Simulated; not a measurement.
# Mg6SiB: single-point calculation

Mg6SiB (Amm2, 8 atoms in the cell), computed with DFT PBE, scalar-relativistic, plane waves, PAW, no spin polarisation.

The structure derives from a Materials Project entry. It belongs to a series of runs on one base structure; here: functional PBE, a random strain and shift of atoms within the space group. Figures and captions count atoms from 1; the log counts them from 0 in places.

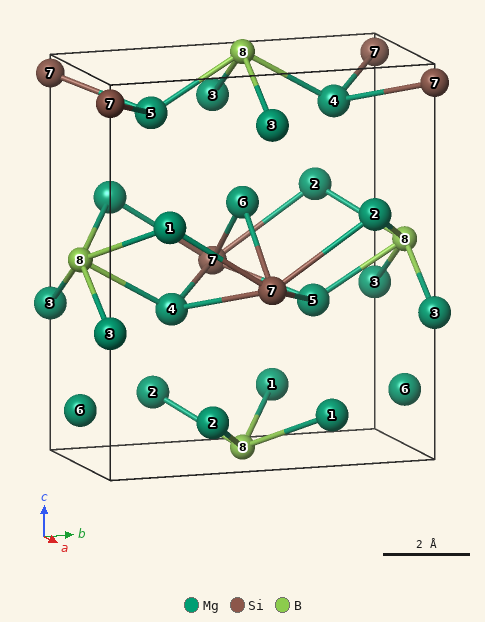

Fig. 1: The input geometry (ball-and-stick view of the cell 2 times as large as that of the calculation, set on its symmetry axes, seen slightly off an axis; atoms are numbered from 1 in the order of the input). An atom can appear more than once, as a periodic image.

### Summary

```csv
quantity,value
outcome,converged
space group (tolerance 0.01 Å),Amm2 (38)
electrons treated,67
free energy,−12332.8675 eV
Fermi energy,6.070 eV
gap on the k-point mesh,none (metallic)
pressure,−2.79 GPa
largest force (length of the vector),0.271 eV/Å
hardware,"1 thread of AMD EPYC (Zen 3), 192 GiB of memory available, shared host"
wall time,43 s
peak memory,0.64 GiB
```

### The input
```yaml
crystal:
  lattice:
    - [4.1929804422, 0.0, 0.0]
    - [0.0, 4.0479983839, 4.7276972819]
    - [0.0, -4.0479983839, 4.7276972819]
  atoms:
    - { symbol: Mg, position: [0.0, 0.8131107504, 0.4454359939] }
    - { symbol: Mg, position: [0.0, 0.4454359939, 0.8131107504] }
    - { symbol: Mg, position: [0.0, 0.3715252084, 0.3715252084] }
    - { symbol: Mg, position: [0.5, 0.6612356126, 0.0978309308] }
    - { symbol: Mg, position: [0.5, 0.0978309308, 0.6612356126] }
    - { symbol: Mg, position: [0.5, 0.1384698643, 0.1384698643] }
    - { symbol: Si, position: [0.0, 0.9530610884, 0.9530610884] }
    - { symbol: B, position: [0.5, 0.5193285512, 0.5193285512] }
basis:
  ecutwfc: 420
kpoints:
  mp_grid: { grid: [10, 6, 6] }
hamiltonian:
  xc: pbe
scf:
  occupations: { method: gaussian, width: 0.1 }
output:
  forces: true
  stress: true
  eigenvalues: true
```

Run as:
```bash
dft run input.yaml --threads 1 --pin off --max-ram 2560MiB --backend cpu --events-out ev --progress --plain --runs-dir out
```

### Output
```
Engine: dft, x86_64-unknown-linux-gnu
Pseudopotentials: kind: paw
Pseudopotential: Mg, paw, valence charge 10, recommended cutoff 420 eV (normal), Mg.paw
Pseudopotential: Si, paw, valence charge 4, recommended cutoff 420 eV (normal), Si.paw
Pseudopotential: B, paw, valence charge 3, recommended cutoff 420 eV (normal), B.paw
Functional definition: PBE
  parameter kappa = 0.804
  parameter beta = 0.06672455060314922
  exchange = pbe_x(kappa = kappa, mu = beta*pi^2/3)
  correlation = pbe_c(beta = beta)
Crystal: 8 atoms, lattice volume = 160.488 Å³
Basis set: ecut = 420 eV, 3145 PW (Γ), exchange–correlation on 60×90×90 points (8 copies of the dense FFT grid, shifted against one another)
Bands: 42, of which v1, the nominal top of the filled ones, is band 34 counted from 1 (33 counted from 0)
Symmetry: 4 space group operations
Space group: Amm2 (ITA 38), of the structure as read, at distance tolerance 5.4e-5 Å
k-points: 78 of 360 (time reversal used)
Non-local potential: Mg, projectors of the file, l = 0: 3, l = 1: 2, l = 2: 1
Non-local potential: Si, projectors of the file, l = 0: 2, l = 1: 2, l = 2: 2
Non-local potential: B, projectors of the file, l = 0: 2, l = 1: 2, l = 2: 1
PAW form: soft (Blöchl's): semilocal exchange-correlation on the pseudo side does not see the compensation charge
PAW one-centre angular grid: Mg, 110 points (default); XC on 64 Gauss nodes
PAW one-centre angular grid: Si, 110 points (default); XC on 64 Gauss nodes
PAW one-centre angular grid: B, 110 points (default); XC on 64 Gauss nodes
Initial density: superposition of atomic densities (neutral atoms: chi_scale 0, normalization atom), corrected by the library's trained network
Initial wavefunctions: pseudopotential atomic-orbital guess
Functional: x = pbe(κ = 0.804, μ = 0.2195149727645171), c = pbe(β = 0.06672455060314922)
SCF iter   1: F=—  HF=-12332.869140 eV  |F-HF|=—  |Δ(HF+E_count)|=         —  Δρ=1.92e-3  dr2=9.32e-3  ethr=1.77e-3  ⟨swp⟩=8.2  Hψ=15395  notcnv=0
preconditioner: auto → Kerker (q_TF=auto, 2.359 Å⁻¹)  [metal: Δε(μ)=0.006 eV  Ē_g=5.960 eV  σ=0.100 eV  W_gap=0.03  n_scr=34 (ndim 8)  ℏωp=12.8 eV  f_vac=0.000  D(μ)=3.19/eV (n_scr^D=18)]
SCF iter   2: F=—  HF=-12332.868520 eV  |F-HF|=—  |Δ(HF+E_count)|=   6.19e-4  Δρ=1.31e-3  dr2=4.94e-3  ethr=1.39e-5  ⟨swp⟩=1.2  Hψ=3956  notcnv=0
SCF iter   3: F=—  HF=-12332.867632 eV  |F-HF|=—  |Δ(HF+E_count)|=   8.89e-4  Δρ=2.37e-4  dr2=2.34e-4  ethr=7.37e-6  ⟨swp⟩=2.0  Hψ=3827  notcnv=0
SCF iter   4: F=—  HF=-12332.867587 eV  |F-HF|=—  |Δ(HF+E_count)|=   4.49e-5  Δρ=7.29e-5  dr2=2.49e-5  ethr=3.50e-7  ⟨swp⟩=2.0  Hψ=3618  notcnv=0
SCF iter   5: F=—  HF=-12332.867533 eV  |F-HF|=—  |Δ(HF+E_count)|=   5.40e-5  Δρ=2.20e-5  dr2=1.62e-6  ethr=3.72e-8  ⟨swp⟩=2.0  Hψ=5129  notcnv=0
SCF iter   6: F=—  HF=-12332.867532 eV  |F-HF|=—  |Δ(HF+E_count)|=   4.43e-7  Δρ=8.70e-6  dr2=2.52e-7  ethr=2.42e-9  ⟨swp⟩=2.2  Hψ=5525  notcnv=0
SCF iter   7: F=-12332.867532 eV  HF=-12332.867532 eV  |F-HF|=4.53e-9  |Δ(HF+E_count)|=   5.25e-8  Δρ=1.85e-6  dr2=1.13e-8  ethr=1.49e-10  ⟨swp⟩=8.5  Hψ=12804  notcnv=0
SCF 1 converged in 7 iterations: F = -12332.867532 eV  dr2 = 1.13e-8
  greatest PAW one-centre occupation: 1.000 electrons in one spin orbital (limit 2), on the Mg atom at site 2 (counted from 0), in its partial waves of l = 0
```

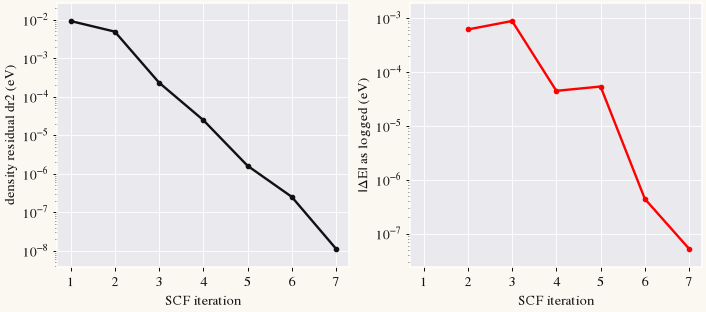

Fig. 2: Convergence of the self-consistent field: density residual dr2 and size of the energy change against the SCF iteration. The residual falls at every step.

```
SCF converged after 7 iterations
Free energy (F): -12332.867532 eV
Harris-Foulkes:  -12332.867532 eV  (|F-HF|=4.53e-9)
Internal energy: -12332.851491 eV  (E = F + TS)
E sigma→0 (E₀):  -12332.859512 eV
Entropy (-TS):   -0.016041 eV (-2.005 meV/atom)
Fermi energy:    6.070208 eV
--- Per-component energies (eV) ---
  E_band       = -2111.079962
  E_kinetic    = 528.974908
  E_local      = -9925.085776  (includes V_loc(G=0)·N_el)
  E_nonlocal   = 611.612173
  E_hartree    = 3574.672871
  E_xc         = -255.759234
  E_vxc        = -302.133224  (∫ρ·V_xc dr)
  E_paw        = -2345.655342  (= ΣΔE_a)
  E_vpaw       = -173.794851  (= ΣTr[D̂ρ^β])
  E_aug_tail   = -0.000011  (compensation charges beyond the density's cutoff)
  E_ewald      = -4521.611080
  E_smearing   = -0.016041  (= −TS)
  E_closure    = -0.000000  (closes the sum)
  Σ components = -12332.867532   (vs F -12332.867532, Δ=0.00e0)
--- Forces (eV/Å), atoms counted from 1 ---
  atom   1  Mg     0.00000000     0.07720431     0.13473694
  atom   2  Mg    -0.00000000    -0.07720431     0.13473694
  atom   3  Mg    -0.00000000     0.00000000    -0.24866206
  atom   4  Mg    -0.00000000    -0.06376373     0.05043188
  atom   5  Mg     0.00000000     0.06376373     0.05043188
  atom   6  Mg     0.00000000    -0.00000000     0.27129721
  atom   7  Si     0.00000000    -0.00000000    -0.23152674
  atom   8  B     -0.00000000     0.00000000    -0.16147614
  max |Σ_I F_I| component: 3.01e-5 eV/Å
--- Stress (GPa, compression-positive) ---
       -4.378632       0.000000       0.000000
        0.000000      -3.810187      -0.000000
        0.000000      -0.000000      -0.177312
  P = ⅓ Tr σ = -2.7887 GPa (-27.887 kbar)
--- Band table (eV; the first three rows and the last of 78) ---
  k-point 0: bands = ["-70.0488", "-70.0475", "-69.9486", "-69.9484", "-69.9331", "-69.7089", "-36.8246", "-36.8203", "-36.8063", "-36.7905", "-36.7872", "-36.7851", "-36.7215", "-36.7211", "-36.7051", "-36.7050", "-36.6965", "-36.6916", "-36.6817", "-36.6785", "-36.6741", "-36.4943", "-36.4686", "-36.4246", "-2.7928", "-0.8169", "1.8224", "2.3259", "3.1485", "3.8690", "4.3886", "4.8071", "5.3841", "6.0004", "6.7987", "7.1483", "9.0681", "9.8187", "9.8803", "10.4245", "10.5240", "10.6597"]
  k-point 1: bands = ["-70.0488", "-70.0475", "-69.9486", "-69.9484", "-69.9331", "-69.7089", "-36.8246", "-36.8203", "-36.8063", "-36.7904", "-36.7872", "-36.7851", "-36.7214", "-36.7205", "-36.7051", "-36.7050", "-36.6968", "-36.6914", "-36.6820", "-36.6789", "-36.6741", "-36.4943", "-36.4687", "-36.4246", "-2.7214", "-0.9594", "1.8220", "2.1789", "3.2396", "3.8440", "4.6336", "4.8713", "5.3574", "5.9106", "6.9090", "7.7322", "8.7601", "9.5155", "9.9659", "10.1400", "10.3522", "10.7365"]
  k-point 2: bands = ["-70.0488", "-70.0475", "-69.9485", "-69.9484", "-69.9331", "-69.7089", "-36.8244", "-36.8204", "-36.8062", "-36.7902", "-36.7870", "-36.7853", "-36.7214", "-36.7190", "-36.7051", "-36.7050", "-36.6974", "-36.6909", "-36.6828", "-36.6795", "-36.6741", "-36.4943", "-36.4688", "-36.4246", "-2.5382", "-1.2835", "1.7565", "2.4379", "2.6608", "3.8681", "5.0355", "5.0511", "5.6767", "6.3017", "7.1793", "7.9860", "8.5611", "9.2366", "9.2541", "9.5204", "10.1039", "10.5783"]
  k-point 77: bands = ["-70.0488", "-70.0475", "-69.9485", "-69.9484", "-69.9331", "-69.7089", "-36.8246", "-36.8201", "-36.8060", "-36.7900", "-36.7882", "-36.7858", "-36.7181", "-36.7180", "-36.7059", "-36.7053", "-36.6988", "-36.6888", "-36.6843", "-36.6824", "-36.6749", "-36.4944", "-36.4688", "-36.4250", "-1.2743", "-0.1272", "1.6130", "1.8700", "2.4491", "2.5865", "2.7397", "2.9535", "7.0680", "7.2644", "7.5109", "7.8707", "8.2949", "8.3021", "9.2678", "9.3620", "9.6966", "9.7254"]
```

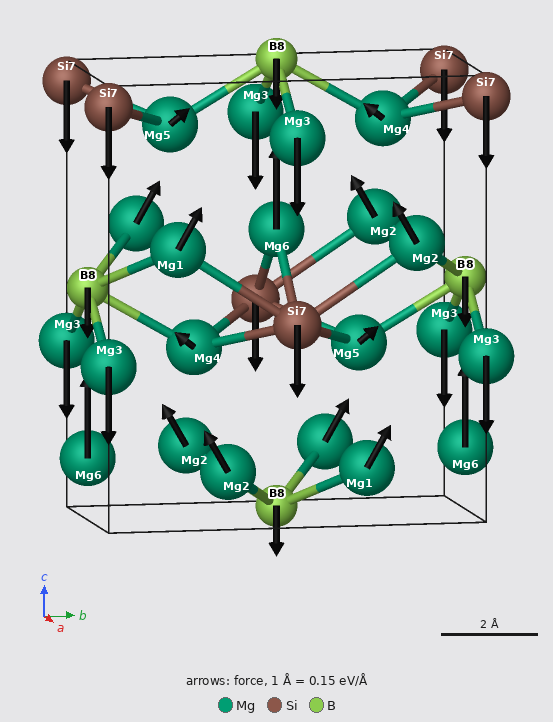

Fig. 3: Forces on the atoms as black arrows (ball-and-stick view of the cell 2 times as large as that of the calculation, set on its symmetry axes, seen slightly off an axis; atoms are numbered from 1 in the order of the input). The largest act on Mg6 (0.27 eV/Å); Mg3 (0.25 eV/Å); Si7 (0.23 eV/Å); B8 (0.16 eV/Å), among others. The geometry is not a stationary point of this energy.
